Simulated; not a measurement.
CrAgSe2: single-point calculation

CrAgSe2 (R3m, 8 atoms in the cell), computed with DFT PBE, scalar-relativistic, plane waves, PAW, spin-polarised.

The structure derives from an entry of the Crystallography Open Database. Figures and captions count atoms from 1; the log counts them from 0 in places.

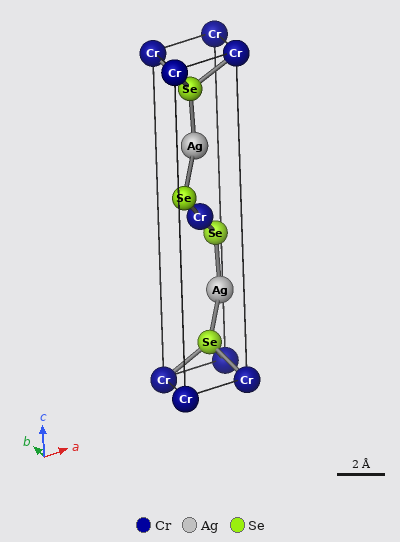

**Figure 1.** The structure (ball-and-stick view of the reduced cell, seen slightly off an axis). Near neighbours in the crystal (not all of them lie inside the picture): Cr has 6 Se at 2.53 to 2.58 Å; Ag has 4 Se at 2.55 to 2.80 Å; Se has 1 Ag at 2.55 Å and 3 Cr at 2.53 Å; Se has 3 Ag at 2.80 Å and 3 Cr at 2.58 Å.

**The input**
```yaml
crystal:
  lattice:
    - [0.0, 2.166625883, 14.0637857837]
    - [-1.8763530552, -1.0833129415, 14.0637857837]
    - [1.8763530552, -1.0833129415, 14.0637857837]
  atoms:
    - { symbol: Cr, position: [-0.0022855273, -0.0022855273, -0.0022855273], spin: 3.0 }
    - { symbol: Ag, position: [0.0729992329, 0.0729992329, 0.0729992329] }
    - { symbol: Se, position: [0.1334400338, 0.1334400338, 0.1334400338] }
    - { symbol: Se, position: [0.3643462607, 0.3643462607, 0.3643462607] }
    - { symbol: Cr, position: [0.4977144727, 0.4977144727, 0.4977144727], spin: -3.0 }
    - { symbol: Ag, position: [0.5729992329, 0.5729992329, 0.5729992329] }
    - { symbol: Se, position: [0.6334400338, 0.6334400338, 0.6334400338] }
    - { symbol: Se, position: [0.8643462607, 0.8643462607, 0.8643462607] }
basis:
  ecutwfc: 420
  ecutrho_ratio: 4
kpoints:
  mp_grid: { grid: [8, 8, 8] }
hamiltonian:
  xc: pbe
scf:
  occupations: { method: gaussian, width: 0.05 }
  lower_state_search: "off"
output:
  forces: true
  stress: true
  eigenvalues: true
  populations: true
magnetization:
  spin_polarized: true
```

Command:
```bash
dft run input.yaml --threads 8 --pin off --max-ram 22528MiB --backend cpu --events-out ev --progress --plain --runs-dir out
```

**The program's output**
```
Engine: dft, x86_64-unknown-linux-gnu
Pseudopotentials: kind: paw
Pseudopotential: Cr, paw, valence charge 14, recommended cutoff 420 eV (normal), Cr.paw
Pseudopotential: Ag, paw, valence charge 19, recommended cutoff 420 eV (normal), Ag.paw
Pseudopotential: Se, paw, valence charge 16, recommended cutoff 420 eV (normal), Se.paw
Functional definition: PBE
  parameter kappa = 0.804
  parameter beta = 0.06672455060314922
  exchange = pbe_x(kappa = kappa, mu = beta*pi^2/3)
  correlation = pbe_c(beta = beta)
Crystal: 8 atoms, lattice volume = 171.523 Å³
Basis set: ecut = 420 eV, 3359 PW (Γ), exchange–correlation on 192×192×192 points (8 copies of the dense FFT grid, shifted against one another)
Bands: 82, of which v1, the nominal top of the filled ones, is band 65 counted from 1 (64 counted from 0)
Symmetry: 6 space group operations
Space group: R3m (ITA 160), of the structure as read, at distance tolerance 5.6e-5 Å
Magnetic group: BNS 160.68 (UNI 1298), of the structure as read, at distance tolerance 5.6e-5 Å
k-points: 65 of 512 (time reversal used)
Non-local potential: Cr, projectors of the file, l = 0: 3, l = 1: 2, l = 2: 3, l = 3: 1
Non-local potential: Ag, projectors of the file, l = 0: 3, l = 1: 2, l = 2: 2, l = 3: 1
Non-local potential: Se, projectors of the file, l = 0: 2, l = 1: 2, l = 2: 3, l = 3: 1
PAW form: soft (Blöchl's): semilocal exchange-correlation on the pseudo side does not see the compensation charge
PAW one-centre angular grid: Cr, 590 points (default); XC on 64 Gauss nodes
PAW one-centre angular grid: Ag, 590 points (default); XC on 64 Gauss nodes
PAW one-centre angular grid: Se, 590 points (default); XC on 64 Gauss nodes
Initial density: superposition of atomic densities (chi_scale 0.1, normalization cell, long waves kept (reshape's long-wave potential 0.11 eV rms))
Starting moments: Σ|m| = 6 μB on 2 of 8 sites
Starting magnetic order: antiferromagnet; a translation exchanges its spin sublattices: spin-degenerate at every k-point
Initial wavefunctions: pseudopotential atomic-orbital guess
Functional: x = pbe(κ = 0.804, μ = 0.2195149727645171), c = pbe(β = 0.06672455060314922)
SCF iter   1: F=—  HF=-43817.602301 eV  |F-HF|=—  |Δ(HF+E_count)|=         —  Δρ=4.53e-2 (↑4.53e-2 ↓4.53e-2)  dr2=2.78e1  dr2_m=5.46e-1  M=0.000 μB ∫|m|=6.393 μB  β_m=0.30  ethr=3.10e-3  ⟨swp⟩=5.2  Hψ=17132  notcnv=0  defer=80
preconditioner: auto → Kerker (q_TF=auto, 2.605 Å⁻¹)  [metal: Δε(μ)=0.008 eV  Ē_g=8.229 eV  σ=0.050 eV  W_gap=0.09  n_scr=58 (ndim 8)  ℏωp=21.6 eV  f_vac=0.059  D(μ)=3.60/eV (n_scr^D=14)]
spin=Collinear: Kerker preconditioning applied to the charge; magnetization (m = ρ↑ − ρ↓) channel mixes plain (no charge-response kernel on spin).
SCF iter   2: F=—  HF=-43816.205396 eV  |F-HF|=—  |Δ(HF+E_count)|=    1.40e0  Δρ=2.30e-2 (↑2.30e-2 ↓2.30e-2)  dr2=3.44e0  dr2_m=2.57e-1  M=0.000 μB ∫|m|=6.621 μB  β_m=0.30  ethr=3.10e-3  ⟨swp⟩=3.0  Hψ=9163  notcnv=0  defer=616
preconditioner: auto → Resta (q_TF=auto, 2.605 Å⁻¹)  ε∞=7.3  [insulator: Δε(μ)=0.584 eV  Ē_g=8.632 eV  σ=0.050 eV  W_gap=1.00  n_scr=58 (ndim 8)  ℏωp=21.6 eV  f_vac=0.055  D(μ)=0.00/eV (n_scr^D=0)  ε∞_Penn≈7.3]
spin=Collinear: Resta preconditioning applied to the charge; magnetization (m = ρ↑ − ρ↓) channel mixes plain (no charge-response kernel on spin).
SCF iter   3: F=—  HF=-43815.919181 eV  |F-HF|=—  |Δ(HF+E_count)|=   2.86e-1  Δρ=1.57e-2 (↑1.57e-2 ↓1.57e-2)  dr2=1.91e0  dr2_m=2.11e-1  M=0.000 μB ∫|m|=6.736 μB  β_m=0.30  ethr=2.64e-3  ⟨swp⟩=2.0  Hψ=6841  notcnv=0  defer=612
Mixer restart at iter 3: flushing history
spin-set hold released at iteration 3 (the charge has settled, or the pull on large starting moments outlasts its swing): the magnetisation degrees of freedom join the quasi-Newton model from the next iteration; the mixer history was flushed
SCF iter   4: F=—  HF=-43815.833073 eV  |F-HF|=—  |Δ(HF+E_count)|=   8.61e-2  Δρ=1.21e-2 (↑1.21e-2 ↓1.21e-2)  dr2=9.55e-1  dr2_m=1.21e-1  M=0.000 μB ∫|m|=6.774 μB  β_m=0.65  ethr=1.47e-3  ⟨swp⟩=2.0  Hψ=5274  notcnv=0  defer=612
SCF iter   5: F=—  HF=-43815.798817 eV  |F-HF|=—  |Δ(HF+E_count)|=   3.43e-2  Δρ=4.56e-3 (↑4.56e-3 ↓4.56e-3)  dr2=1.41e-1  dr2_m=6.19e-3  M=0.000 μB ∫|m|=6.910 μB  β_m=0.57  ethr=7.35e-4  ⟨swp⟩=2.3  Hψ=7618  notcnv=0  defer=608
SCF iter   6: F=—  HF=-43815.784652 eV  |F-HF|=—  |Δ(HF+E_count)|=   1.42e-2  Δρ=2.09e-3 (↑2.09e-3 ↓2.09e-3)  dr2=4.13e-2  dr2_m=4.25e-4  M=0.000 μB ∫|m|=6.863 μB  β_m=0.55  ethr=1.08e-4  ⟨swp⟩=2.2  Hψ=8805  notcnv=0  defer=585
SCF iter   7: F=—  HF=-43815.781344 eV  |F-HF|=—  |Δ(HF+E_count)|=   3.31e-3  Δρ=5.45e-4 (↑5.45e-4 ↓5.45e-4)  dr2=3.22e-3  dr2_m=7.67e-6  M=0.000 μB ∫|m|=6.877 μB  β_m=0.74  ethr=3.18e-5  ⟨swp⟩=2.0  Hψ=5580  notcnv=0  defer=585
SCF iter   8: F=—  HF=-43815.782142 eV  |F-HF|=—  |Δ(HF+E_count)|=   7.99e-4  Δρ=3.05e-4 (↑3.05e-4 ↓3.05e-4)  dr2=8.59e-4  dr2_m=2.97e-6  M=0.000 μB ∫|m|=6.880 μB  β_m=0.73  ethr=2.47e-6  ⟨swp⟩=2.0  Hψ=6330  notcnv=0  defer=585
SCF iter   9: F=—  HF=-43815.782373 eV  |F-HF|=—  |Δ(HF+E_count)|=   2.30e-4  Δρ=7.47e-5 (↑7.47e-5 ↓7.47e-5)  dr2=4.88e-5  dr2_m=1.56e-6  M=0.000 μB ∫|m|=6.879 μB  β_m=0.87  ethr=6.61e-7  ⟨swp⟩=2.0  Hψ=6355  notcnv=0  defer=585
SCF iter  10: F=—  HF=-43815.782583 eV  |F-HF|=—  |Δ(HF+E_count)|=   2.11e-4  Δρ=6.65e-5 (↑6.65e-5 ↓6.65e-5)  dr2=3.18e-5  dr2_m=9.48e-7  M=0.000 μB ∫|m|=6.878 μB  β_m=0.93  ethr=3.76e-8  ⟨swp⟩=2.0  Hψ=7806  notcnv=0  defer=585
SCF iter  11: F=—  HF=-43815.782586 eV  |F-HF|=—  |Δ(HF+E_count)|=   3.06e-6  Δρ=9.04e-6 (↑9.04e-6 ↓9.04e-6)  dr2=6.28e-7  dr2_m=1.34e-8  M=0.000 μB ∫|m|=6.878 μB  β_m=0.79  ethr=2.45e-8  ⟨swp⟩=2.0  Hψ=7658  notcnv=0  defer=585
SCF iter  12: F=—  HF=-43815.782586 eV  |F-HF|=—  |Δ(HF+E_count)|=   9.88e-8  Δρ=5.41e-6 (↑5.41e-6 ↓5.41e-6)  dr2=2.23e-7  dr2_m=6.77e-9  M=0.000 μB ∫|m|=6.878 μB  β_m=0.90  ethr=4.83e-10  ⟨swp⟩=2.0  Hψ=8312  notcnv=0  defer=585
SCF iter  13: F=-43815.782586 eV  HF=-43815.782586 eV  |F-HF|=1.14e-8  |Δ(HF+E_count)|=   1.43e-7  Δρ=1.22e-6 (↑1.22e-6 ↓1.22e-6)  dr2=1.82e-8  dr2_m=2.28e-11  M=0.000 μB ∫|m|=6.878 μB  ethr=7.69e-11  ⟨swp⟩=9.8  Hψ=20346  notcnv=0
SCF 1 converged in 13 iterations: F = -43815.782586 eV  dr2 = 1.82e-8
  greatest PAW one-centre occupation: 1.000 electrons in one spin orbital (limit 2), on the Ag atom at site 5 (counted from 0), in its partial waves of l = 0
```

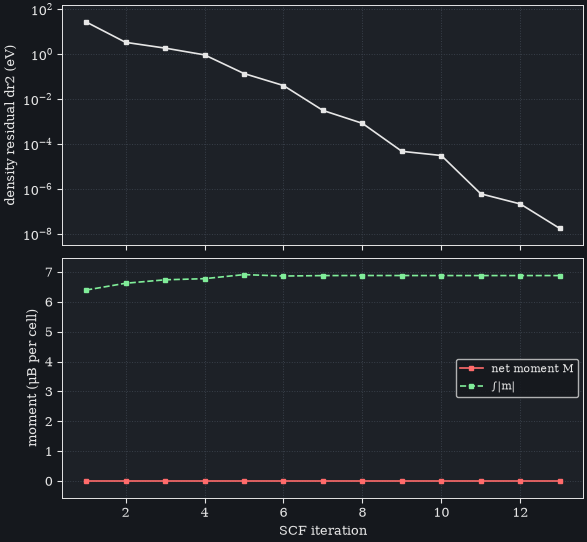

**Figure 2.** Convergence of the self-consistent field: density residual dr2 and magnetic moment against the SCF iteration. The residual falls at every step. The net moment stays at 0.0 μB per cell.

```
SCF converged after 13 iterations
Magnetization: 0.0000 μB (65.0000 up, 65.0000 down)
Absolute magnetization: 6.8610 μB (∫|ρ↑−ρ↓|, with the PAW one-centre terms)
Spin contamination: 3.1768 ħ² per cell (⟨S²⟩ above its minimum at these occupations)
Per-site moments (μB) at R_I (Å): [(2.8278323996948322, 1.043426085777923), (0.002437199112936724, 1.0519077646104171), (0.09230524363019073, 1.043426085777923), (-0.05647747299780499, 1.0651794295778116), (-2.8278323996948327, 1.043426085777923), (-0.002437199112936965, 1.0519077646104167), (-0.09230524363019035, 1.043426085777923), (0.05647747299780695, 1.0651794295778112)]
Free energy (F): -43815.782586 eV
Harris-Foulkes:  -43815.782586 eV  (|F-HF|=1.14e-8)
Internal energy: -43815.782586 eV  (E = F + TS)
E sigma→0 (E₀):  -43815.782586 eV
Fermi energy:    10.633253 eV
--- Per-component energies (eV) ---
  E_band       = -2627.649336
  E_kinetic    = 2212.241738
  E_local      = -18788.459519  (includes V_loc(G=0)·N_el)
  E_nonlocal   = -2053.545361
  E_hartree    = 8827.114440
  E_xc         = -1061.663241
  E_vxc        = -1213.012645  (∫ρ·V_xc dr)
  E_paw        = -17848.842476  (= ΣΔE_a)
  E_vpaw       = -439.098504  (= ΣTr[D̂ρ^β])
  E_aug_tail   = -0.001090  (compensation charges beyond the density's cutoff)
  E_ewald      = -15102.627076
  E_smearing   = -0.000000  (= −TS)
  E_closure    = 0.000000  (closes the sum)
  Σ components = -43815.782586   (vs F -43815.782586, Δ=0.00e0)
--- Forces (eV/Å), atoms counted from 1 ---
  atom   1  Cr     0.00000000    -0.00000000    -0.01077369
  atom   2  Ag     0.00000000    -0.00000000    -0.00783612
  atom   3  Se     0.00000000    -0.00000000     0.01899291
  atom   4  Se     0.00000000     0.00000000    -0.00036294
  atom   5  Cr     0.00000000    -0.00000000    -0.01077369
  atom   6  Ag     0.00000000    -0.00000000    -0.00783612
  atom   7  Se     0.00000000    -0.00000000     0.01899291
  atom   8  Se     0.00000000     0.00000000    -0.00036294
  max |Σ_I F_I| component: 4.03e-5 eV/Å
--- Stress (GPa, compression-positive) ---
       -0.038519       0.000000       0.000000
        0.000000      -0.038519       0.000000
        0.000000       0.000000      -0.039278
  P = ⅓ Tr σ = -0.0388 GPa (-0.388 kbar)
--- Band table (eV; the first three rows and the last of 130) ---
  k-point 0 ↑: bands = ["-80.8722", "-80.8671", "-62.3840", "-59.3598", "-44.4229", "-44.4103", "-44.3554", "-44.3554", "-44.3544", "-44.3544", "-37.2045", "-37.2045", "-37.2033", "-37.1963", "-37.1963", "-37.1953", "-37.1953", "-37.1939", "-37.1847", "-37.1847", "-37.0485", "-37.0406", "-37.0406", "-37.0339", "-37.0248", "-37.0248", "-37.0159", "-37.0159", "-36.9946", "-36.9946", "-33.7489", "-33.7327", "-33.7327", "-30.7907", "-30.7443", "-30.7443", "-3.6177", "-3.5211", "-2.5245", "-2.3463", "4.6498", "5.1032", "5.9759", "6.2366", "6.2366", "6.3268", "6.3268", "6.6800", "6.6800", "6.6862", "6.6862", "6.8629", "6.9410", "7.3384", "7.3384", "8.1033", "8.1033", "8.9805", "8.9805", "9.4187", "9.5595", "9.9999", "9.9999", "10.3332", "10.3332", "11.7206", "11.7379", "11.7379", "12.3984", "12.5353", "12.5353", "13.7202", "13.7202", "14.1519", "14.8710", "15.4108", "15.7969", "17.6400", "17.8750", "17.8750", "18.3992", "18.3992"]
  k-point 1 ↑: bands = ["-80.8722", "-80.8671", "-62.3839", "-59.3597", "-44.4228", "-44.4103", "-44.3560", "-44.3556", "-44.3549", "-44.3545", "-37.2045", "-37.2045", "-37.2033", "-37.1963", "-37.1962", "-37.1954", "-37.1954", "-37.1938", "-37.1847", "-37.1845", "-37.0484", "-37.0407", "-37.0407", "-37.0338", "-37.0248", "-37.0248", "-37.0159", "-37.0158", "-36.9945", "-36.9944", "-33.7485", "-33.7347", "-33.7331", "-30.7902", "-30.7466", "-30.7448", "-3.4890", "-3.3971", "-2.4690", "-2.3035", "4.8015", "5.1548", "5.9959", "6.0791", "6.2318", "6.2497", "6.3245", "6.5670", "6.6210", "6.6974", "6.7052", "6.7136", "7.0439", "7.2241", "7.4035", "8.1355", "8.1664", "8.6426", "8.7968", "9.1380", "9.3281", "9.7476", "9.7768", "9.9579", "10.2582", "11.7152", "11.7670", "12.0587", "12.1488", "12.4087", "12.8213", "13.1062", "13.5424", "14.4378", "15.6716", "16.1675", "16.5687", "17.3792", "17.9783", "18.2335", "18.4097", "18.4485"]
  k-point 2 ↑: bands = ["-80.8721", "-80.8670", "-62.3837", "-59.3595", "-44.4227", "-44.4102", "-44.3574", "-44.3563", "-44.3560", "-44.3549", "-37.2046", "-37.2046", "-37.2031", "-37.1963", "-37.1959", "-37.1954", "-37.1954", "-37.1936", "-37.1846", "-37.1842", "-37.0483", "-37.0407", "-37.0407", "-37.0336", "-37.0249", "-37.0248", "-37.0158", "-37.0155", "-36.9944", "-36.9941", "-33.7474", "-33.7396", "-33.7342", "-30.7891", "-30.7524", "-30.7461", "-3.1439", "-3.0644", "-2.3382", "-2.2049", "5.0755", "5.2028", "5.6822", "5.8282", "6.0892", "6.1928", "6.2754", "6.3647", "6.5033", "6.6271", "6.8126", "6.8285", "6.9492", "7.2109", "7.5461", "7.5924", "7.8381", "8.2173", "8.4990", "8.7722", "9.1993", "9.2442", "9.6796", "9.8625", "10.0281", "11.0954", "11.6355", "12.2491", "12.3573", "12.4544", "12.5033", "13.3428", "13.6008", "14.4307", "15.8793", "16.1690", "16.4837", "16.8198", "17.6346", "18.2940", "18.7004", "18.7897"]
  k-point 64 ↓: bands = ["-80.8722", "-80.8671", "-62.3840", "-59.3598", "-44.4229", "-44.4103", "-44.3554", "-44.3554", "-44.3544", "-44.3544", "-37.2045", "-37.2045", "-37.2033", "-37.1963", "-37.1963", "-37.1953", "-37.1953", "-37.1939", "-37.1847", "-37.1847", "-37.0485", "-37.0407", "-37.0407", "-37.0339", "-37.0248", "-37.0248", "-37.0159", "-37.0159", "-36.9946", "-36.9946", "-33.7489", "-33.7327", "-33.7327", "-30.7907", "-30.7443", "-30.7443", "-3.5740", "-3.5710", "-2.4713", "-2.3942", "4.7799", "4.9821", "6.1119", "6.1707", "6.2548", "6.2548", "6.3046", "6.3046", "6.6805", "6.6805", "6.6855", "6.6855", "7.3544", "7.3544", "8.0832", "8.0832", "8.1025", "8.4234", "8.9782", "8.9782", "9.7365", "10.1406", "10.1406", "10.1955", "10.1955", "11.7374", "11.7374", "12.2022", "12.5474", "12.5474", "12.8627", "12.9621", "13.7170", "13.7170", "15.1169", "15.4267", "16.5002", "16.9254", "17.9063", "17.9063", "18.3501", "18.3501"]
--- Löwdin populations: 8 sites ---
  site symbol       q [e]    m [muB]
     0     Cr     13.3427     3.1628
     1     Ag     18.4990    -0.0045
     2     Se     16.4011     0.1497
     3     Se     16.5300    -0.0779
     4     Cr     13.3427    -3.1628
     5     Ag     18.4990     0.0045
     6     Se     16.4011    -0.1497
     7     Se     16.5300     0.0779
  spilling = 0.003497 (of n_electrons = 130.000000)
```

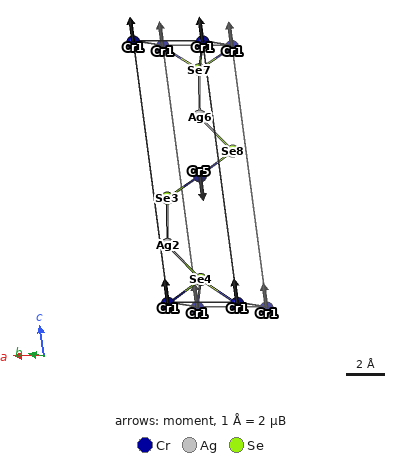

**Figure 3.** Magnetic moments of the sites as black arrows (ball-and-stick view of the reduced cell, seen at an oblique angle; atoms are numbered from 1 in the order of the input); small moments hardly show. The run is collinear, so the axis drawn is arbitrary. Site moments: Cr5 (−2.83 μB); Cr1 (2.83 μB); Se3 (0.09 μB); Se7 (−0.09 μB); Se8 (0.06 μB); Se4 (−0.06 μB). They are counted near the atoms and needn't add up to the moment of the cell.

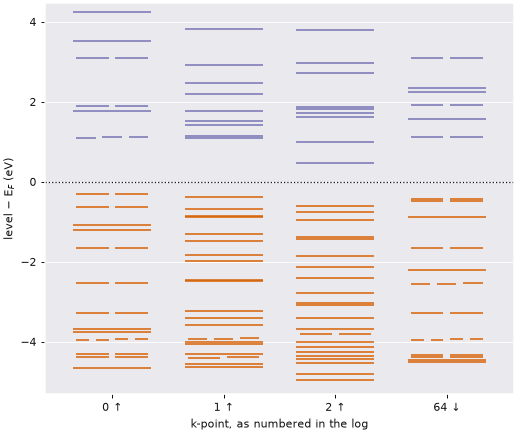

**Figure 4.** Kohn–Sham levels near the Fermi level (dotted) at the few k-points that the log prints; levels within 0.02 eV of each other stand side by side. Among these points the highest filled and lowest empty levels are 0.76 eV apart; the gap on the full mesh, 0.60 eV, has an edge at a point that isn't printed.

**Results in brief**

```csv
quantity,value
outcome,converged
space group (tolerance 0.01 Å),R3m (160)
electrons treated,130
free energy,−43815.7826 eV
Fermi energy,10.633 eV
gap on the k-point mesh,0.60 eV
net moment of the cell,0.00 μB
integrated absolute moment,6.86 μB
pressure,−0.04 GPa
largest force (length of the vector),0.019 eV/Å
hardware,"8 threads of Intel Xeon @ 2.70GHz, 189 GiB of memory available, shared host"
wall time,35 s (CPU time 3.9 min)
peak memory,2.2 GiB
```

Semilocal DFT without U tends to delocalise the d electrons of such compounds and to underestimate the gap.
